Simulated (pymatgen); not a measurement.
# Powder pattern of TiNi

TiNi is cubic, space group Pm3̄m (No. 221). This is a computed pattern, not a measured one: kinematic X-ray intensities for Co Kα₁ radiation (1.7890 Å) from 5° to 80°, with a B factor of 1.4 Å² and neutral spherical atoms. Lines under 0.5 % of the strongest are left out.

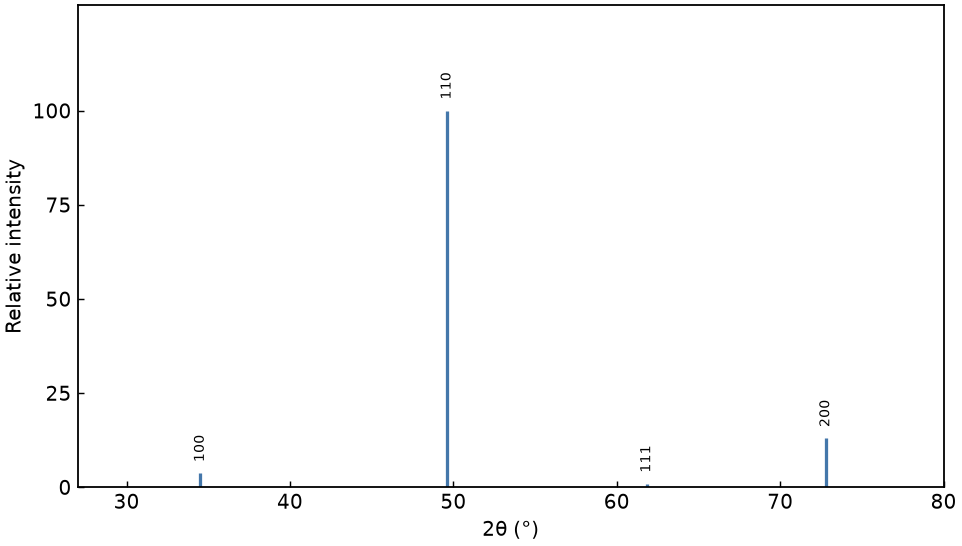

**Which spacing of lattice planes gives the strongest line?** d = λ / (2 sin θ) = 1.7890 / (2 × sin 24.805°) = 2.132 Å; the planes are (110).

**Where would the line at 72.79° stand with Mo Kα radiation (0.71073 Å)?** The spacing stays at 1.508 Å, so sin θ = 0.71073 / (2 × 1.508) = 0.2357 and 2θ = 27.3°.

**The line at 72.79° is (200). How long is the edge of the cubic cell?** a = d√4 = 1.508 × 2.000 = 3.02 Å.

Run time: 1.4 s on 1 thread of Arm Neoverse V1, shared host (pymatgen, X-ray powder pattern, TiNi).
